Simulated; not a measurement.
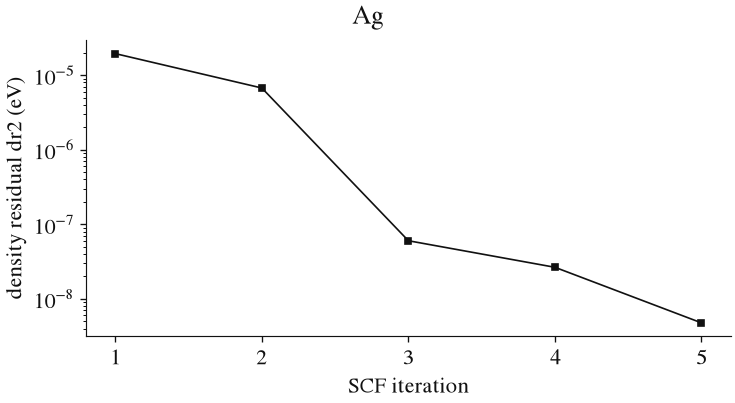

The plot shows the SCF iterations of a calculation: density residual dr2. The starting density is a sum of atomic densities corrected by a trained network, so the first residual is already small.

Ag (1 atom in the cell), run with an electronic-structure code.

```
crystal:
  lattice:
    - [0.0, 2.124824, 1.961376]
    - [2.124824, 0.0, 1.961376]
    - [2.124824, 2.124824, 0.0]
  atoms:
    - { symbol: Ag, position: [0.0, 0.0, 0.0] }
  symmetry: { detect: false }
basis:
  ecutwfc: 420
kpoints:
  mp_grid: { grid: [20, 20, 20] }
hamiltonian:
  xc: pbe
scf:
  occupations: { method: gaussian, width: 0.15 }
output:
  forces: true
  eigenvalues: true
  stress: true
```

Run as:
```bash
dft run input.yaml --threads 1 --pin off --max-ram 2560MiB --backend cpu --events-out ev --progress --plain --runs-dir out
```

Question: Was self-consistency reached?

Answer: It did not finish: the time limit cut it off after 5 iterations. The residual is still falling at the last step (down to 5 × 10⁻⁹).

Time and hardware: the run behind this was stopped at its time limit after 97 s of wall time on one thread of Arm Neoverse N1, with a peak memory of 1.3 GiB. The host was shared, so the time is rough. The program was a development build.
